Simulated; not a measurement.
Run report: RbTh2Se6, geometry relaxation (part 1 of 2)

RbTh2Se6 (Immm, 9 atoms in the cell), computed with DFT PBE, scalar-relativistic, plane waves, PAW, no spin polarisation.

The structure derives from a Materials Project entry. It belongs to a series of runs on one base structure; here: volume 32.331 Å³/atom.

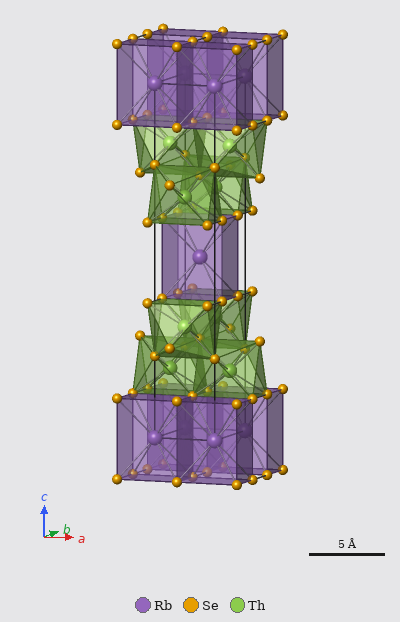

The starting structure (polyhedral view of the cell 2 times as large as that of the calculation, set on its symmetry axes, seen slightly off an axis; polyhedra are completed across the faces of the cell).

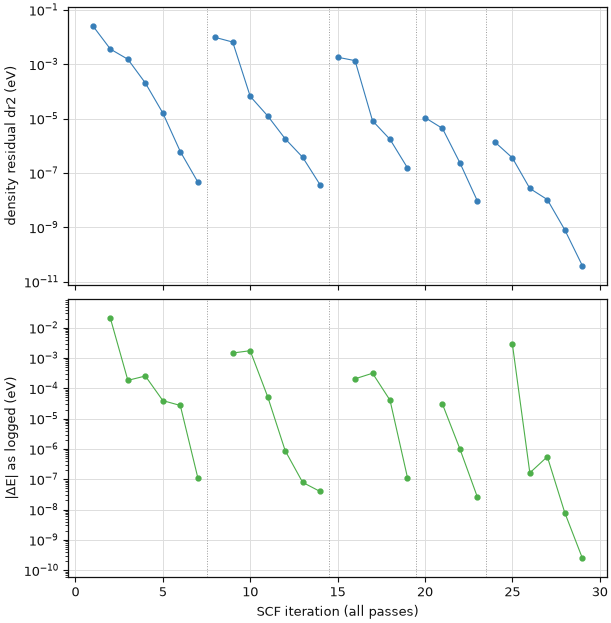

Convergence of the self-consistent field: density residual dr2 and size of the energy change against the SCF iteration. The dotted lines part the SCF passes of the relaxation: geometry steps, rejected trials and re-solves on a re-selected basis. The 5 passes take 4 to 7 iterations each, 29 in all.

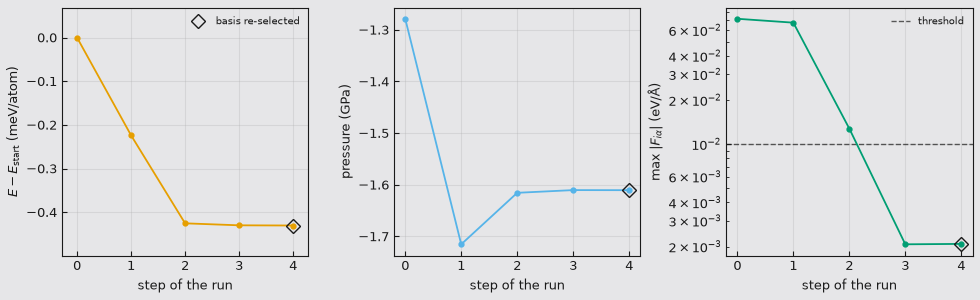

Progress of the relaxation, step by step (the first geometry is step 0 here and step 1 in the log).

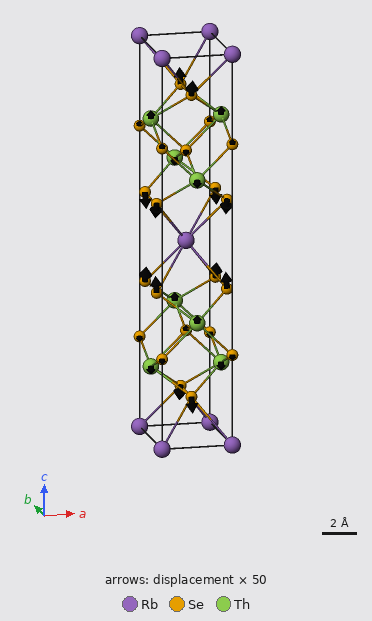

The starting structure with the displacements (without the part carried along by the change of the cell) as black arrows, magnified 50 times (ball-and-stick view of the cell 2 times as large as that of the calculation, set on its symmetry axes, seen slightly off an axis). The energy falls by 0.4 meV per atom in 3 geometry steps. The largest force component goes from 0.072 to 0.0021 eV/Å. Pressure: −1.28 GPa at the start and −1.61 GPa at the end. The largest moves relative to the cell, 0.020 Å, are those of Se2, Se4, Se5 and Se6. Largest moves by element: Se 0.020 Å, Th 0.010 Å. Rb stays in place. The drawn cell changes at constant volume: a 4.293 → 4.302 Å (+0.2 %), b 5.662 → 5.667 Å (+0.1 %), c 23.938 → 23.868 Å (−0.3 %). Among the contacts that change: Rb1–Se2 3.768 → 3.749 Å, Se2–Se5 2.730 → 2.744 Å, Se3–Th8 2.990 → 3.000 Å, Se2–Th8 3.031 → 3.039 Å. The space group stays Immm (No. 71). A last SCF at the same geometry on a re-selected plane-wave basis shifts the energy by next to nothing (0.0 meV per atom). (Atoms are counted from 1 in the order of the input.)

The input that produced these results follows, with the program's output.

### Input
```yaml
crystal:
  lattice:
    - [-2.1466859024, 2.8312455599, 11.9688455735]
    - [2.1466859024, -2.8312455599, 11.9688455735]
    - [2.1466859024, 2.8312455599, -11.9688455735]
  atoms:
    - { symbol: Rb, position: [0.0, 0.0, 0.0] }
    - { symbol: Se, position: [0.1450205408, 0.3860379798, 0.758982561] }
    - { symbol: Se, position: [0.2303005311, 0.2303005311, 0.0] }
    - { symbol: Se, position: [0.3729445812, 0.6139620202, 0.758982561] }
    - { symbol: Se, position: [0.6270554188, 0.3860379798, 0.241017439] }
    - { symbol: Se, position: [0.8549794592, 0.6139620202, 0.241017439] }
    - { symbol: Se, position: [0.7696994689, 0.7696994689, 0.0] }
    - { symbol: Th, position: [0.3172197208, 0.8172197208, 0.5] }
    - { symbol: Th, position: [0.6827802792, 0.1827802792, 0.5] }
basis:
  ecutwfc: 420
  ecutrho_ratio: 4
kpoints:
  mp_grid: { grid: [6, 6, 6] }
hamiltonian:
  xc: pbe
scf:
  occupations: { method: gaussian, width: 0.05 }
output:
  forces: true
  stress: true
  eigenvalues: true
relax:
  f_tol: 0.01
  max_steps: 40
  cell: { stress_tol: 0.1, fix: [volume] }
```

Command:
```bash
dft run input.yaml --threads 8 --pin off --max-ram 12288MiB --backend cpu --events-out ev --progress --plain --runs-dir out
```

### The program's output
```
basis.fft_grid_basis auto: the FFT boxes are laid along the combinations [[1, 0, 1], [0, 1, 1], [0, 0, 1]] of the cell's own vectors, 5.662, 4.293 and 12.485 Å long. The dense box has 40×30×90 points. Along the cell's own vectors, as sized, it would have 90×90×90, 6.75 times as many. Of the 8 symmetry operations that the crystal satisfies within crystal.symmetry.tolerance (time reversal apart; of a slab, those that keep its plane) the dense box along the cell's own vectors carries 8, and the one as laid loses 6 of those. basis.fft_grid_basis: typed keeps the cell's own vectors: state it where this run's energies or levels are differenced outside the engine with another run's, or held beside a run that keeps those vectors.
Engine: dft, aarch64-unknown-linux-gnu
Pseudopotentials: kind: paw
Pseudopotential: Rb, paw, valence charge 9, recommended cutoff 420 eV (normal), Rb.paw
Pseudopotential: Se, paw, valence charge 16, recommended cutoff 420 eV (normal), Se.paw
Pseudopotential: Th, paw, valence charge 12, recommended cutoff 420 eV (normal), Th.paw
Functional definition: PBE
  parameter kappa = 0.804
  parameter beta = 0.06672455060314922
  exchange = pbe_x(kappa = kappa, mu = beta*pi^2/3)
  correlation = pbe_c(beta = beta)
Crystal: 9 atoms, lattice volume = 290.977 Å³
Basis set: ecut = 420 eV, 5695 PW (Γ), FFT grids on a1+a3, a2+a3, a3, exchange–correlation on 80×60×180 points (8 copies of the dense FFT grid, shifted against one another)
Bands: 78, of which v1, the nominal top of the filled ones, is band 65 counted from 1 (64 counted from 0)
Symmetry: 8 space group operations
Space group: Immm (ITA 71), of the structure as read, at distance tolerance 6.6e-5 Å
k-points: 46 of 216
Non-local potential: Rb, projectors of the file, l = 0: 3, l = 1: 2, l = 2: 2
Non-local potential: Se, projectors of the file, l = 0: 2, l = 1: 2, l = 2: 3, l = 3: 1
Non-local potential: Th, projectors of the file, l = 0: 3, l = 1: 2, l = 2: 2, l = 3: 3
PAW form: soft (Blöchl's): semilocal exchange-correlation on the pseudo side does not see the compensation charge
PAW one-centre angular grid: Rb, 110 points (default); XC on 64 Gauss nodes
PAW one-centre angular grid: Se, 590 points (default); XC on 64 Gauss nodes
PAW one-centre angular grid: Th, 590 points (default); XC on 64 Gauss nodes
Initial density: superposition of atomic densities (neutral atoms: chi_scale 0, normalization atom), corrected by the library's trained network
Initial wavefunctions: pseudopotential atomic-orbital guess
Functional: x = pbe(κ = 0.804, μ = 0.2195149727645171), c = pbe(β = 0.06672455060314922)
SCF iter   1: F=—  HF=-62562.287730 eV  |F-HF|=—  |Δ(HF+E_count)|=         —  Δρ=4.25e-3  dr2=2.59e-2  ethr=1.77e-3  ⟨swp⟩=6.1  Hψ=12174  notcnv=0  defer=8
preconditioner: auto → LDOS  [metal: Δε(μ)=0.005 eV  Ē_g=10.214 eV  σ=0.050 eV  W_gap=0.05  n_scr=66 (ndim 8)  ℏωp=17.3 eV  f_vac=0.135  D(μ)=7.63/eV (n_scr^D=56)  β→1.0]
SCF iter   2: F=—  HF=-62562.308273 eV  |F-HF|=—  |Δ(HF+E_count)|=   2.05e-2  Δρ=7.67e-4  dr2=3.64e-3  ethr=2.00e-5  ⟨swp⟩=2.0  Hψ=6055  notcnv=0  defer=294
SCF iter   3: F=—  HF=-62562.308089 eV  |F-HF|=—  |Δ(HF+E_count)|=   1.84e-4  Δρ=4.18e-4  dr2=1.54e-3  ethr=2.82e-6  ⟨swp⟩=2.0  Hψ=6313  notcnv=0  defer=294
SCF iter   4: F=—  HF=-62562.307833 eV  |F-HF|=—  |Δ(HF+E_count)|=   2.56e-4  Δρ=1.63e-4  dr2=2.06e-4  ethr=1.19e-6  ⟨swp⟩=2.0  Hψ=4083  notcnv=0  defer=294
SCF iter   5: F=—  HF=-62562.307793 eV  |F-HF|=—  |Δ(HF+E_count)|=   3.95e-5  Δρ=3.88e-5  dr2=1.62e-5  ethr=1.60e-7  ⟨swp⟩=2.0  Hψ=4092  notcnv=0  defer=294
SCF iter   6: F=—  HF=-62562.307821 eV  |F-HF|=—  |Δ(HF+E_count)|=   2.73e-5  Δρ=1.03e-5  dr2=6.20e-7  ethr=1.25e-8  ⟨swp⟩=2.9  Hψ=6131  notcnv=0  defer=294
SCF iter   7: F=-62562.307820 eV  HF=-62562.307820 eV  |F-HF|=2.96e-8  |Δ(HF+E_count)|=   1.14e-7  Δρ=2.65e-6  dr2=4.73e-8  ethr=7.75e-11  ⟨swp⟩=10.7  Hψ=16251  notcnv=0
SCF 1 converged in 7 iterations: F = -62562.307820 eV  dr2 = 4.73e-8
  greatest PAW one-centre occupation: 1.000 electrons in one spin orbital (limit 2), on the Se atom at site 5 (counted from 0), in its partial waves of l = 2
relax step   1: F+E_penalty+E_count = -62562.30782037 eV  Δ(F+E_penalty+E_count) = +0.000e0 eV  max|allowed force component| = 7.178e-2 eV/Å  Δτ_max = 0.0000 Å  P = -1.279 GPa  Ω = 290.977 Å³  fix = [volume]  reactions: volume -1.279 GPa  (7 SCF iters, dr2 threshold 1.00e-7 eV, accepted)
Basis set: ecut = 420 eV, 5701 PW (Γ), FFT grids on a1+a3, a2+a3, a3, exchange–correlation on 80×60×180 points (8 copies of the dense FFT grid, shifted against one another)
Initial density: handed on by an earlier stage of this run
Initial wavefunctions: those handed on with the density
iter 1 solved again at ethr=7.70e-6 eV; its pass at ethr=3.10e-3 eV (dr2=9.93e-3 eV) is discarded
SCF iter   1: F=—  HF=-62562.313001 eV  |F-HF|=—  |Δ(HF+E_count)|=         —  Δρ=2.00e-3  dr2=9.81e-3  ethr=7.70e-6  ⟨swp⟩=1.8  Hψ=13666  notcnv=0
preconditioner: auto → LDOS  [metal: Δε(μ)=0.005 eV  Ē_g=10.179 eV  σ=0.050 eV  W_gap=0.05  n_scr=66 (ndim 8)  ℏωp=17.3 eV  f_vac=0.132  D(μ)=7.49/eV (n_scr^D=56)  β→1.0]
SCF iter   2: F=—  HF=-62562.311527 eV  |F-HF|=—  |Δ(HF+E_count)|=   1.47e-3  Δρ=1.10e-3  dr2=6.60e-3  ethr=7.61e-6  ⟨swp⟩=2.0  Hψ=7157  notcnv=0
SCF iter   3: F=—  HF=-62562.309781 eV  |F-HF|=—  |Δ(HF+E_count)|=   1.75e-3  Δρ=1.31e-4  dr2=6.67e-5  ethr=5.12e-6  ⟨swp⟩=2.0  Hψ=4850  notcnv=0
SCF iter   4: F=—  HF=-62562.309834 eV  |F-HF|=—  |Δ(HF+E_count)|=   5.31e-5  Δρ=4.56e-5  dr2=1.27e-5  ethr=5.17e-8  ⟨swp⟩=2.7  Hψ=6444  notcnv=0
SCF iter   5: F=—  HF=-62562.309835 eV  |F-HF|=—  |Δ(HF+E_count)|=   8.84e-7  Δρ=1.92e-5  dr2=1.83e-6  ethr=9.82e-9  ⟨swp⟩=2.0  Hψ=4437  notcnv=0
SCF iter   6: F=—  HF=-62562.309835 eV  |F-HF|=—  |Δ(HF+E_count)|=   7.92e-8  Δρ=6.25e-6  dr2=3.83e-7  ethr=2.50e-10  ⟨swp⟩=8.3  Hψ=15687  notcnv=0
SCF iter   7: F=-62562.309835 eV  HF=-62562.309835 eV  |F-HF|=2.77e-8  |Δ(HF+E_count)|=   3.96e-8  Δρ=2.66e-6  dr2=3.70e-8  ethr=2.50e-10  ⟨swp⟩=4.2  Hψ=10793  notcnv=0
SCF 2 converged in 7 iterations: F = -62562.309835 eV  dr2 = 3.70e-8
  greatest PAW one-centre occupation: 1.000 electrons in one spin orbital (limit 2), on the Se atom at site 4 (counted from 0), in its partial waves of l = 2
relax step   2: F+E_penalty+E_count = -62562.30983481 eV  Δ(F+E_penalty+E_count) = -2.014e-3 eV  max|allowed force component| = 6.752e-2 eV/Å  Δτ_max = 0.0301 Å  P = -1.715 GPa  Ω = 290.977 Å³  energy of the carried Pulay correction = +1.049e-17 eV  fix = [volume]  reactions: volume -1.715 GPa  (7 SCF iters, dr2 threshold 3.22e-7 eV, accepted)
Basis set: ecut = 420 eV, 5705 PW (Γ), FFT grids on a1+a3, a2+a3, a3, exchange–correlation on 80×60×180 points (8 copies of the dense FFT grid, shifted against one another)
iter 1 solved again at ethr=1.44e-6 eV; its pass at ethr=3.10e-3 eV (dr2=1.86e-3 eV) is discarded
SCF iter   1: F=—  HF=-62562.312131 eV  |F-HF|=—  |Δ(HF+E_count)|=         —  Δρ=7.45e-4  dr2=1.83e-3  ethr=1.44e-6  ⟨swp⟩=2.8  Hψ=16972  notcnv=0
preconditioner: auto → LDOS  [metal: Δε(μ)=0.005 eV  Ē_g=10.170 eV  σ=0.050 eV  W_gap=0.05  n_scr=66 (ndim 8)  ℏωp=17.3 eV  f_vac=0.133  D(μ)=7.61/eV (n_scr^D=56)  β→1.0]
SCF iter   2: F=—  HF=-62562.311924 eV  |F-HF|=—  |Δ(HF+E_count)|=   2.07e-4  Δρ=4.49e-4  dr2=1.37e-3  ethr=1.42e-6  ⟨swp⟩=2.0  Hψ=6616  notcnv=0
SCF iter   3: F=—  HF=-62562.311608 eV  |F-HF|=—  |Δ(HF+E_count)|=   3.16e-4  Δρ=5.17e-5  dr2=8.39e-6  ethr=1.06e-6  ⟨swp⟩=2.0  Hψ=4772  notcnv=0
SCF iter   4: F=—  HF=-62562.311649 eV  |F-HF|=—  |Δ(HF+E_count)|=   4.06e-5  Δρ=1.72e-5  dr2=1.74e-6  ethr=6.50e-9  ⟨swp⟩=2.6  Hψ=6380  notcnv=0
SCF iter   5: F=-62562.311649 eV  HF=-62562.311649 eV  |F-HF|=5.08e-8  |Δ(HF+E_count)|=   1.13e-7  Δρ=6.23e-6  dr2=1.55e-7  ethr=2.21e-10  ⟨swp⟩=5.2  Hψ=16003  notcnv=0
SCF 3 converged in 5 iterations: F = -62562.311649 eV  dr2 = 1.55e-7
relax step   3: F+E_penalty+E_count = -62562.31164881 eV  Δ(F+E_penalty+E_count) = -1.814e-3 eV  max|allowed force component| = 1.277e-2 eV/Å  Δτ_max = 0.0109 Å  P = -1.616 GPa  Ω = 290.977 Å³  energy of the carried Pulay correction = -7.864e-18 eV  fix = [volume]  reactions: volume -1.616 GPa  (5 SCF iters, dr2 threshold 2.85e-7 eV, accepted)
Basis set: ecut = 420 eV, 5713 PW (Γ), FFT grids on a1+a3, a2+a3, a3, exchange–correlation on 80×60×180 points (8 copies of the dense FFT grid, shifted against one another)
iter 1 solved again at ethr=8.95e-9 eV; its pass at ethr=3.10e-3 eV (dr2=1.16e-5 eV) is discarded
SCF iter   1: F=—  HF=-62562.311661 eV  |F-HF|=—  |Δ(HF+E_count)|=         —  Δρ=7.22e-5  dr2=1.10e-5  ethr=8.95e-9  ⟨swp⟩=3.1  Hψ=16769  notcnv=0
preconditioner: auto → LDOS  [metal: Δε(μ)=0.005 eV  Ē_g=10.173 eV  σ=0.050 eV  W_gap=0.05  n_scr=66 (ndim 8)  ℏωp=17.3 eV  f_vac=0.133  D(μ)=7.57/eV (n_scr^D=56)  β→1.0]
SCF iter   2: F=—  HF=-62562.311691 eV  |F-HF|=—  |Δ(HF+E_count)|=   3.03e-5  Δρ=2.74e-5  dr2=4.40e-6  ethr=8.50e-9  ⟨swp⟩=2.0  Hψ=5702  notcnv=0
SCF iter   3: F=—  HF=-62562.311690 eV  |F-HF|=—  |Δ(HF+E_count)|=   9.99e-7  Δρ=5.76e-6  dr2=2.38e-7  ethr=3.41e-9  ⟨swp⟩=2.0  Hψ=5052  notcnv=0
SCF iter   4: F=-62562.311690 eV  HF=-62562.311690 eV  |F-HF|=4.30e-9  |Δ(HF+E_count)|=   2.58e-8  Δρ=1.37e-6  dr2=9.37e-9  ethr=7.91e-12  ⟨swp⟩=3.8  Hψ=15087  notcnv=0
SCF 4 converged in 4 iterations: F = -62562.311690 eV  dr2 = 9.37e-9
relax step   4: F+E_penalty+E_count = -62562.31169003 eV  Δ(F+E_penalty+E_count) = -4.122e-5 eV  max|allowed force component| = 2.073e-3 eV/Å  Δτ_max = 0.0016 Å  P = -1.610 GPa  Ω = 290.977 Å³  energy of the carried Pulay correction = +5.243e-18 eV  fix = [volume]  reactions: volume -1.610 GPa  (4 SCF iters, dr2 threshold 1.02e-8 eV, accepted)
Initial wavefunctions: pseudopotential atomic-orbital guess (no wavefunctions were taken with the density)
iter 1 solved again at ethr=6.29e-8 eV; its pass at ethr=3.10e-3 eV (dr2=8.11e-5 eV) is discarded
```

Timing: the PBE fixed-volume relaxation behind this (9 atoms in its input) took 34 s on 8 threads of Arm Neoverse V2, with a peak memory of 1.7 GiB. The host was shared, and the program was a development build.
